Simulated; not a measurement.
# Single-point calculation, with input and output: EuGa3Cu

- system: EuGa3Cu (5 atoms in the cell)
- method: DFT PBE, scalar-relativistic, plane waves, PAW, spin-polarised

The structure derives from an entry of the Crystallography Open Database. Figures and captions count atoms from 1; the log counts them from 0 in places.

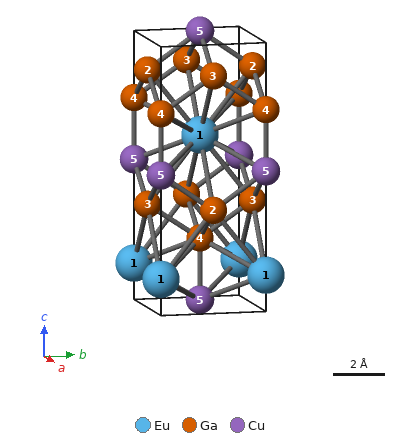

*The structure (ball-and-stick view of the cell 2 times as large as that of the calculation, set on its symmetry axes, seen slightly off an axis; atoms are numbered from 1 in the order of the input). An atom can appear more than once, as a periodic image.*

The input
```yaml
crystal:
  lattice:
    - [-2.13652448, 2.13652448, 5.36265688]
    - [2.13652448, -2.13652448, 5.36265688]
    - [2.13652448, 2.13652448, -5.36265688]
  atoms:
    - { symbol: Eu, position: [0.1352, 0.1352, 0.0], spin: 7.0 }
    - { symbol: Ga, position: [0.884, 0.384, 0.5] }
    - { symbol: Ga, position: [0.384, 0.884, 0.5] }
    - { symbol: Ga, position: [0.75099, 0.75099, 0.0] }
    - { symbol: Cu, position: [0.52181, 0.52181, 0.0] }
basis:
  ecutwfc: 420
kpoints:
  mp_grid: { grid: [6, 6, 6] }
hamiltonian:
  xc: pbe
scf:
  occupations: { method: gaussian, width: 0.1 }
  lower_state_search: "off"
output:
  forces: true
  stress: true
  eigenvalues: true
  populations: true
  hubbard: { sites: [{ species: Eu, l: f }] }
magnetization:
  spin_polarized: true
```

Run on 8 threads of Arm Neoverse V1, 24 GiB of memory available, shared host.

Launched with:
```bash
dft run input.yaml --threads 8 --pin off --max-ram 14336MiB --backend cpu --events-out ev --progress --plain --runs-dir out
```

Log
```
basis.fft_grid_basis auto: the FFT boxes are laid along the combinations [[1, 0, 1], [0, 1, 1], [0, 0, 1]] of the cell's own vectors, 4.273, 4.273 and 6.155 Å long. The dense box has 30×30×45 points. Along the cell's own vectors, as sized, it would have 45×45×45, 2.25 times as many. Of the 8 symmetry operations that the crystal satisfies within crystal.symmetry.tolerance (time reversal apart; of a slab, those that keep its plane) the dense box along the cell's own vectors carries 8, and the one as laid loses 6 of those. basis.fft_grid_basis: typed keeps the cell's own vectors: state it where this run's energies or levels are differenced outside the engine with another run's, or held beside a run that keeps those vectors.
Eu: projections on atomic orbitals take those of the free atom [Kr 4d10] 4f7 5s2 5p6 5d0 6s2, of charge +0.00 (hamiltonian.pseudopotentials.projection_atoms); the dataset's partial waves leave at most 1.0e-3 of an orbital's norm unspanned inside its sphere
Engine: dft, aarch64-unknown-linux-gnu
Pseudopotentials: kind: paw
Pseudopotential: Eu, paw, valence charge 17, recommended cutoff 420 eV (normal), Eu.paw
Pseudopotential: Ga, paw, valence charge 13, recommended cutoff 420 eV (normal), Ga.paw
Pseudopotential: Cu, paw, valence charge 19, recommended cutoff 420 eV (normal), Cu.paw
Functional definition: PBE
  parameter kappa = 0.804
  parameter beta = 0.06672455060314922
  exchange = pbe_x(kappa = kappa, mu = beta*pi^2/3)
  correlation = pbe_c(beta = beta)
Crystal: 5 atoms, lattice volume = 97.916 Å³
Basis set: ecut = 420 eV, 1929 PW (Γ), FFT grids on a1+a3, a2+a3, a3, exchange–correlation on 60×60×90 points (8 copies of the dense FFT grid, shifted against one another)
Bands: 50, of which v1, the nominal top of the filled ones, is band 38 counted from 1 (37 counted from 0)
Symmetry: 8 space group operations
Space group: I4mm (ITA 107), of the structure as read, at distance tolerance 4.6e-5 Å
Magnetic group: BNS 107.227 (UNI 887), of the structure as read, at distance tolerance 4.6e-5 Å
k-points: 30 of 216 (time reversal used)
Non-local potential: Eu, projectors of the file, l = 0: 3, l = 1: 2, l = 2: 2, l = 3: 3
Non-local potential: Ga, projectors of the file, l = 0: 2, l = 1: 2, l = 2: 3, l = 3: 1
Non-local potential: Cu, projectors of the file, l = 0: 3, l = 1: 2, l = 2: 3, l = 3: 1
PAW form: soft (Blöchl's): semilocal exchange-correlation on the pseudo side does not see the compensation charge
PAW one-centre angular grid: Eu, 590 points (default); XC on 64 Gauss nodes
PAW one-centre angular grid: Ga, 590 points (default); XC on 64 Gauss nodes
PAW one-centre angular grid: Cu, 590 points (default); XC on 64 Gauss nodes
Initial density: superposition of atomic densities (chi_scale 0.1, normalization cell)
Starting moments: Σ|m| = 7 μB on 1 of 5 sites
Initial wavefunctions: pseudopotential atomic-orbital guess
Functional: x = pbe(κ = 0.804, μ = 0.2195149727645171), c = pbe(β = 0.06672455060314922)
SCF iter   1: F=—  HF=-26743.260847 eV  |F-HF|=—  |Δ(HF+E_count)|=         —  Δρ=2.33e-1 (↑2.33e-1 ↓1.85e-1)  dr2=4.25e1  dr2_m=2.82e1  M=7.458 μB ∫|m|=7.604 μB  β_m=1.00  ethr=3.10e-3  ⟨swp⟩=6.2  Hψ=9931  notcnv=0  defer=7
preconditioner: auto → Kerker (q_TF=auto, 2.610 Å⁻¹)  [metal: Δε(μ)=0.018 eV  Ē_g=12.319 eV  σ=0.100 eV  W_gap=0.10  n_scr=32 (ndim 8)  ℏωp=30.3 eV  f_vac=0.000  D(μ)=3.12/eV (n_scr^D=32)]
spin=Collinear: Kerker preconditioning applied to the charge; magnetization (m = ρ↑ − ρ↓) channel mixes plain (no charge-response kernel on spin).
SCF iter   2: F=—  HF=-26736.991868 eV  |F-HF|=—  |Δ(HF+E_count)|=    6.27e0  Δρ=5.74e-2 (↑5.74e-2 ↓5.52e-2)  dr2=7.38e0  dr2_m=4.29e-2  M=6.564 μB ∫|m|=6.715 μB  β_m=0.30  ethr=3.10e-3  ⟨swp⟩=3.4  Hψ=8238  notcnv=0  defer=220
SCF iter   3: F=—  HF=-26738.966730 eV  |F-HF|=—  |Δ(HF+E_count)|=    1.97e0  Δρ=4.85e-2 (↑4.85e-2 ↓1.49e-2)  dr2=1.55e0  dr2_m=7.54e-1  M=7.258 μB ∫|m|=7.329 μB  β_m=1.00  ethr=3.10e-3  ⟨swp⟩=3.0  Hψ=6713  notcnv=0  defer=215
SCF iter   4: F=—  HF=-26740.427210 eV  |F-HF|=—  |Δ(HF+E_count)|=    1.46e0  Δρ=2.53e-2 (↑2.53e-2 ↓8.76e-3)  dr2=8.85e-1  dr2_m=1.09e-1  M=7.165 μB ∫|m|=7.233 μB  β_m=1.00  ethr=2.07e-3  ⟨swp⟩=2.5  Hψ=4209  notcnv=0  defer=217
SCF iter   5: F=—  HF=-26742.667928 eV  |F-HF|=—  |Δ(HF+E_count)|=    2.24e0  Δρ=1.64e-1 (↑1.64e-1 ↓9.93e-3)  dr2=2.77e1  dr2_m=6.11e0  M=5.311 μB ∫|m|=5.483 μB  β_m=0.30  ethr=1.18e-3  ⟨swp⟩=3.9  Hψ=7880  notcnv=0  defer=283
SCF iter   6: F=—  HF=-26742.105343 eV  |F-HF|=—  |Δ(HF+E_count)|=   5.63e-1  Δρ=2.20e-2 (↑2.20e-2 ↓1.95e-2)  dr2=2.97e-1  dr2_m=2.88e-1  M=6.875 μB ∫|m|=6.991 μB  β_m=1.00  ethr=1.18e-3  ⟨swp⟩=3.8  Hψ=6728  notcnv=0  defer=203
SCF iter   7: F=—  HF=-26742.128795 eV  |F-HF|=—  |Δ(HF+E_count)|=   2.35e-2  Δρ=1.60e-2 (↑1.60e-2 ↓6.40e-3)  dr2=3.16e-1  dr2_m=4.66e-2  M=7.011 μB ∫|m|=7.107 μB  β_m=1.00  ethr=3.97e-4  ⟨swp⟩=2.1  Hψ=5886  notcnv=0  defer=216
SCF iter   8: F=—  HF=-26742.524218 eV  |F-HF|=—  |Δ(HF+E_count)|=   3.95e-1  Δρ=8.77e-3 (↑8.77e-3 ↓5.04e-3)  dr2=1.37e-1  dr2_m=8.47e-3  M=6.961 μB ∫|m|=7.062 μB  β_m=0.30  ethr=3.97e-4  ⟨swp⟩=1.7  Hψ=4384  notcnv=0  defer=217
Mixer restart at iter 8: flushing history
spin-set hold released at iteration 8 (site moments contracting): the magnetisation degrees of freedom join the quasi-Newton model from the next iteration; the mixer history was flushed
SCF iter   9: F=—  HF=-26742.682012 eV  |F-HF|=—  |Δ(HF+E_count)|=   1.58e-1  Δρ=1.28e-2 (↑1.28e-2 ↓2.41e-3)  dr2=1.37e-1  dr2_m=4.76e-2  M=6.767 μB ∫|m|=6.884 μB  β_m=0.33  ethr=1.83e-4  ⟨swp⟩=2.6  Hψ=4820  notcnv=0  defer=217
SCF iter  10: F=—  HF=-26742.790167 eV  |F-HF|=—  |Δ(HF+E_count)|=   1.08e-1  Δρ=1.67e-2 (↑1.67e-2 ↓1.98e-3)  dr2=3.13e-1  dr2_m=5.31e-2  M=7.048 μB ∫|m|=7.135 μB  β_m=0.14  ethr=1.82e-4  ⟨swp⟩=2.6  Hψ=4983  notcnv=0  defer=216  recentre
SCF iter  11: F=—  HF=-26742.777091 eV  |F-HF|=—  |Δ(HF+E_count)|=   1.31e-2  Δρ=1.90e-3 (↑1.49e-3 ↓1.90e-3)  dr2=9.53e-3  dr2_m=4.33e-4  M=6.891 μB ∫|m|=7.002 μB  β_m=0.25  ethr=1.82e-4  ⟨swp⟩=2.5  Hψ=3663  notcnv=0  defer=218
SCF iter  12: F=—  HF=-26742.828290 eV  |F-HF|=—  |Δ(HF+E_count)|=   5.12e-2  Δρ=3.39e-3 (↑3.39e-3 ↓9.09e-4)  dr2=6.97e-3  dr2_m=3.97e-3  M=6.845 μB ∫|m|=6.963 μB  β_m=0.62  ethr=1.27e-5  ⟨swp⟩=2.3  Hψ=5434  notcnv=0  defer=222
SCF iter  13: F=—  HF=-26742.828957 eV  |F-HF|=—  |Δ(HF+E_count)|=   6.67e-4  Δρ=1.36e-3 (↑1.36e-3 ↓7.26e-4)  dr2=1.57e-3  dr2_m=5.21e-4  M=6.860 μB ∫|m|=6.978 μB  β_m=0.81  ethr=9.29e-6  ⟨swp⟩=1.3  Hψ=2920  notcnv=0  defer=221
SCF iter  14: F=—  HF=-26742.828984 eV  |F-HF|=—  |Δ(HF+E_count)|=   2.67e-5  Δρ=3.29e-4 (↑3.29e-4 ↓2.10e-4)  dr2=1.61e-4  dr2_m=2.15e-5  M=6.865 μB ∫|m|=6.984 μB  β_m=0.78  ethr=2.09e-6  ⟨swp⟩=2.0  Hψ=3473  notcnv=0  defer=221
SCF iter  15: F=—  HF=-26742.828995 eV  |F-HF|=—  |Δ(HF+E_count)|=   1.09e-5  Δρ=6.90e-4 (↑6.90e-4 ↓8.32e-5)  dr2=5.31e-4  dr2_m=1.04e-4  M=6.861 μB ∫|m|=6.980 μB  β_m=0.89  ethr=2.15e-7  ⟨swp⟩=2.0  Hψ=3446  notcnv=0  defer=221  recentre
SCF iter  16: F=—  HF=-26742.828969 eV  |F-HF|=—  |Δ(HF+E_count)|=   2.63e-5  Δρ=3.36e-5 (↑3.36e-5 ↓2.09e-5)  dr2=4.20e-6  dr2_m=9.91e-8  M=6.867 μB ∫|m|=6.986 μB  β_m=0.86  ethr=2.15e-7  ⟨swp⟩=1.5  Hψ=2914  notcnv=0  defer=221
SCF iter  17: F=—  HF=-26742.828970 eV  |F-HF|=—  |Δ(HF+E_count)|=   1.39e-6  Δρ=1.23e-4 (↑1.23e-4 ↓1.49e-5)  dr2=1.51e-5  dr2_m=3.37e-6  M=6.869 μB ∫|m|=6.987 μB  β_m=0.86  ethr=5.59e-9  ⟨swp⟩=2.0  Hψ=4613  notcnv=0  defer=221
SCF iter  18: F=—  HF=-26742.828969 eV  |F-HF|=—  |Δ(HF+E_count)|=   6.25e-7  Δρ=3.80e-5 (↑3.80e-5 ↓9.13e-6)  dr2=1.80e-6  dr2_m=2.68e-7  M=6.868 μB ∫|m|=6.987 μB  β_m=0.69  ethr=5.59e-9  ⟨swp⟩=2.0  Hψ=4209  notcnv=0  defer=221
SCF iter  19: F=—  HF=-26742.828969 eV  |F-HF|=—  |Δ(HF+E_count)|=   2.33e-7  Δρ=3.00e-5 (↑3.00e-5 ↓4.62e-6)  dr2=9.14e-7  dr2_m=2.02e-7  M=6.868 μB ∫|m|=6.986 μB  β_m=0.60  ethr=2.40e-9  ⟨swp⟩=2.0  Hψ=4228  notcnv=0  defer=221
SCF iter  20: F=—  HF=-26742.828969 eV  |F-HF|=—  |Δ(HF+E_count)|=   4.57e-8  Δρ=1.67e-5 (↑1.67e-5 ↓2.49e-6)  dr2=2.81e-7  dr2_m=6.09e-8  M=6.868 μB ∫|m|=6.986 μB  β_m=0.80  ethr=1.22e-9  ⟨swp⟩=1.0  Hψ=2778  notcnv=0  defer=221
SCF iter  21: F=-26742.828969 eV  HF=-26742.828969 eV  |F-HF|=9.68e-10  |Δ(HF+E_count)|=   1.69e-8  Δρ=5.96e-7 (↑5.96e-7 ↓5.10e-7)  dr2=1.34e-9  dr2_m=1.63e-11  M=6.868 μB ∫|m|=6.986 μB  ethr=1.33e-10  ⟨swp⟩=10.1  Hψ=13392  notcnv=0
SCF 1 converged in 21 iterations: F = -26742.828969 eV  dr2 = 1.34e-9
  greatest PAW one-centre occupation: 1.000 electrons in one spin orbital (limit 2), on the Cu atom at site 4 (counted from 0), in its partial waves of l = 0
```

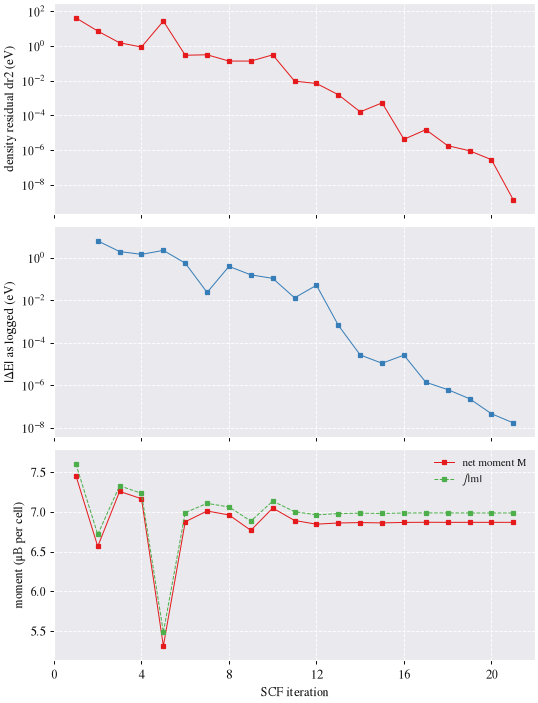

*Convergence of the self-consistent field: density residual dr2, size of the energy change and magnetic moment against the SCF iteration.*

The residual falls unevenly and jumps up by a factor of two or more 4 times on the way down. The net moment goes from 7.5 to 6.9 μB per cell, with excursions between 5.3 and 7.5 on the way.

```
SCF converged after 21 iterations
Magnetization: 6.8680 μB (40.9340 up, 34.0660 down)
Absolute magnetization: 6.9853 μB (∫|ρ↑−ρ↓|, with the PAW one-centre terms)
Spin contamination: 0.0940 ħ² per cell (⟨S²⟩ above its minimum at these occupations)
Per-site moments (μB) at R_I (Å): [(6.714546947338019, 1.3435396851900907), (-0.007718168495751866, 1.0597196599764827), (-0.007718168495752008, 1.0597196599764827), (-0.013243280779024029, 1.0139363056006805), (0.0007034403245971807, 1.0139363056006805)]
Free energy (F): -26742.828969 eV
Harris-Foulkes:  -26742.828969 eV  (|F-HF|=9.68e-10)
Internal energy: -26742.811952 eV  (E = F + TS)
E sigma→0 (E₀):  -26742.820461 eV
Entropy (-TS):   -0.017017 eV (-3.403 meV/atom)
Fermi energy:    11.499898 eV
--- Per-component energies (eV) ---
  E_band       = -493.883280
  E_kinetic    = 1001.569715
  E_local      = -12295.453537  (includes V_loc(G=0)·N_el)
  E_nonlocal   = 2122.549309
  E_hartree    = 5532.002039
  E_xc         = -477.536018
  E_vxc        = -496.720534  (∫ρ·V_xc dr)
  E_paw        = -14006.139249  (= ΣΔE_a)
  E_vpaw       = -1889.834654  (= ΣTr[D̂ρ^β])
  E_aug_tail   = -0.000047  (compensation charges beyond the density's cutoff)
  E_ewald      = -8619.804165
  E_smearing   = -0.017017  (= −TS)
  E_closure    = 0.000000  (closes the sum)
  Σ components = -26742.828969   (vs F -26742.828969, Δ=0.00e0)
--- Forces (eV/Å), atoms counted from 1 ---
  atom   1  Eu    -0.00000000     0.00000000    -0.07992801
  atom   2  Ga     0.00000000     0.00000000     0.74872037
  atom   3  Ga    -0.00000000    -0.00000000     0.74872037
  atom   4  Ga     0.00000000     0.00000000    -1.00423138
  atom   5  Cu    -0.00000000     0.00000000    -0.41327998
  max |Σ_I F_I| component: 1.37e-6 eV/Å
--- Stress (GPa, compression-positive) ---
       -0.527523      -0.000000      -0.000000
       -0.000000      -0.527523       0.000000
       -0.000000      -0.000000      -0.683086
  P = ⅓ Tr σ = -0.5794 GPa (-5.794 kbar)
--- Band table (eV; the first three rows and the last of 60) ---
  k-point 0 ↑: bands = ["-101.2174", "-58.6024", "-58.5746", "-58.5746", "-29.6747", "-8.4736", "-8.3495", "-8.3495", "-3.3523", "-3.3281", "-3.3105", "-3.3105", "-3.2361", "-3.2043", "-3.0871", "-3.0871", "-3.0513", "-3.0079", "-2.9937", "-2.9675", "-2.9246", "-2.9246", "-2.9205", "1.3808", "6.8187", "7.8178", "8.1824", "8.1921", "8.1921", "8.6555", "8.8949", "9.8873", "10.1266", "10.1266", "11.1739", "11.1739", "11.2200", "11.2200", "11.2288", "11.2477", "11.3695", "12.0743", "13.7311", "13.9144", "13.9144", "15.2253", "15.8885", "16.3651", "16.3651", "17.0163"]
  k-point 1 ↑: bands = ["-101.2174", "-58.6024", "-58.5746", "-58.5746", "-29.6730", "-8.4670", "-8.3791", "-8.3736", "-3.3639", "-3.3201", "-3.3056", "-3.2454", "-3.2411", "-3.1831", "-3.1191", "-3.0869", "-3.0570", "-3.0313", "-3.0155", "-2.9928", "-2.9342", "-2.9162", "-2.8873", "1.8506", "6.7988", "6.8335", "7.8616", "8.3167", "8.5857", "8.6831", "8.7459", "9.0629", "10.1455", "11.0528", "11.1097", "11.2119", "11.2194", "11.2232", "11.2364", "11.2524", "11.3036", "11.8063", "12.9180", "14.3656", "14.7992", "15.0209", "15.8763", "16.2608", "16.3511", "17.2167"]
  k-point 2 ↑: bands = ["-101.2174", "-58.6024", "-58.5746", "-58.5746", "-29.6698", "-8.4557", "-8.4283", "-8.4212", "-3.3633", "-3.3318", "-3.2867", "-3.2466", "-3.2061", "-3.1743", "-3.1353", "-3.1212", "-3.0640", "-3.0336", "-3.0261", "-2.9870", "-2.9320", "-2.9221", "-2.8546", "3.1614", "5.6948", "6.3656", "7.6536", "8.4490", "8.5460", "8.5739", "8.7051", "8.8987", "9.7734", "10.3259", "10.4316", "11.1738", "11.1940", "11.2128", "11.2516", "11.2627", "11.2650", "11.2816", "13.3097", "14.7557", "15.2029", "15.2528", "16.0025", "16.7497", "17.4207", "17.4441"]
  k-point 29 ↓: bands = ["-101.2112", "-58.6053", "-58.5647", "-58.5647", "-26.6491", "-6.2734", "-6.0917", "-6.0917", "-3.3547", "-3.3419", "-3.3152", "-3.3152", "-3.2404", "-3.2005", "-3.0889", "-3.0889", "-3.0560", "-3.0113", "-2.9959", "-2.9703", "-2.9303", "-2.9303", "-2.9206", "1.9918", "4.9576", "7.6984", "8.3207", "8.3910", "8.3910", "8.6679", "10.0209", "10.0209", "10.0587", "12.3244", "12.8658", "14.0460", "14.0460", "14.3557", "14.7363", "14.8068", "15.5704", "15.5704", "15.7988", "16.0127", "16.0127", "16.2364", "16.3326", "16.6537", "16.8774", "16.8774"]
--- Löwdin populations: 5 sites ---
  site symbol       q [e]    m [muB]
     0     Eu     16.8269     6.9144
     1     Ga     13.2303    -0.0076
     2     Ga     13.2303    -0.0076
     3     Ga     13.2805    -0.0288
     4     Cu     18.2986    -0.0070
  spilling = 0.001780 (of n_electrons = 75.000000)
--- Occupation matrices: 1 shell (Löwdin-built; ε = 2.00e-2, provisional) ---
  Eu0 f_4F: site group C4v (4mm)
  Eu0 f_4F up     Tr n = 6.7550  λ = 0.943 0.952 0.952 0.964 0.972 0.986 0.986  [7× z3 0.14 E(0.57)]
  Eu0 f_4F dn     Tr n = 0.0301  λ = 0.003 0.003 0.004 0.005 0.005 0.005 0.005  [7× z3 0.14 E(0.57)]
  Tr n, λ and their labels are of the run-group-symmetrised matrices; stabiliser: 8 of 16 elements of G0×{1,Θ} (closed), max defect 2.7e-15 at τ = 4.2e-3
```

File populations.tsv
```
# site	symbol	l	j	q_up	q_dn
# orbitals = lowdin
# n_electrons = 75.000000
# spilling = 0.001780
# projection_atom_Eu: [Kr 4d10] 4f7 5s2 5p6 5d0 6s2
0	Eu	0_5S	-	0.961903	0.967106
0	Eu	0_6S	-	0.181632	0.162081
0	Eu	1_5P	-	2.987393	2.980780
0	Eu	2_5D	-	0.984745	0.816164
0	Eu	3_4F	-	6.754958	0.030136
1	Ga	0_4S	-	0.565977	0.579421
1	Ga	1_4P	-	1.052861	1.047172
1	Ga	2_3D	-	4.992514	4.992337
2	Ga	0_4S	-	0.565977	0.579421
2	Ga	1_4P	-	1.052861	1.047172
2	Ga	2_3D	-	4.992514	4.992337
3	Ga	0_4S	-	0.536510	0.551394
3	Ga	1_4P	-	1.099937	1.114422
3	Ga	2_3D	-	4.989394	4.988809
4	Cu	0_3S	-	0.993517	0.993440
4	Cu	0_4S	-	0.302247	0.312847
4	Cu	1_3P	-	2.997766	2.997594
4	Cu	2_3D	-	4.852252	4.848911
```

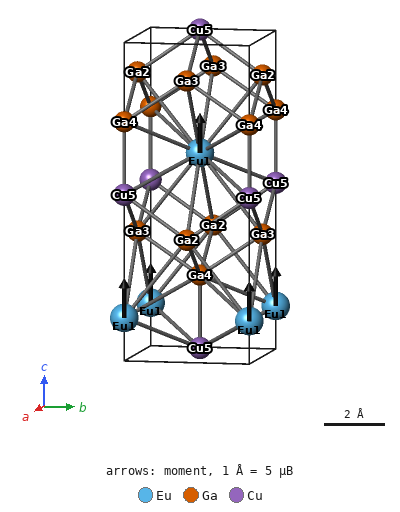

*Magnetic moments of the sites as black arrows (ball-and-stick view of the cell 2 times as large as that of the calculation, set on its symmetry axes, seen slightly off an axis; atoms are numbered from 1 in the order of the input); small moments hardly show. The run is collinear, so the axis drawn is arbitrary.*

Site moments: Eu1 (6.71 μB). They are counted near the atoms and needn't add up to the moment of the cell.

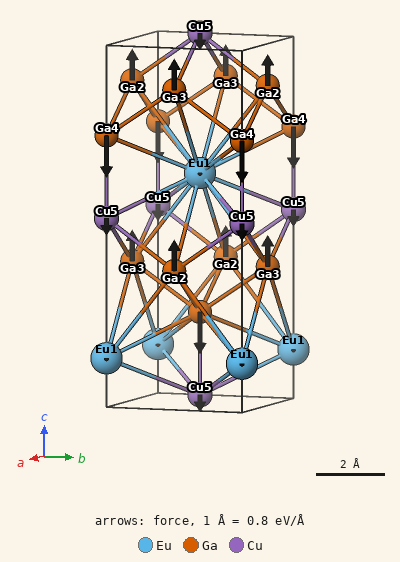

*Forces on the atoms as black arrows (ball-and-stick view of the cell 2 times as large as that of the calculation, set on its symmetry axes, seen slightly off an axis; atoms are numbered from 1 in the order of the input).*

The largest act on Ga4 (1.00 eV/Å); Ga2, Ga3 (0.75 eV/Å); Cu5 (0.41 eV/Å). The geometry is not a stationary point of this energy.

Summary

| quantity | value |
| --- | --- |
| outcome | converged |
| space group (tolerance 0.01 Å) | I4mm (107) |
| electrons treated | 75 |
| free energy | −26742.8290 eV |
| Fermi energy | 11.500 eV |
| gap on the k-point mesh | none (metallic) |
| net moment of the cell | 6.87 μB |
| integrated absolute moment | 6.99 μB |
| pressure | −0.58 GPa |
| largest force (length of the vector) | 1.004 eV/Å |
| wall time | 11 s (CPU time 77 s) |
| peak memory | 0.67 GiB |

The electronic state found may not be the lowest one.
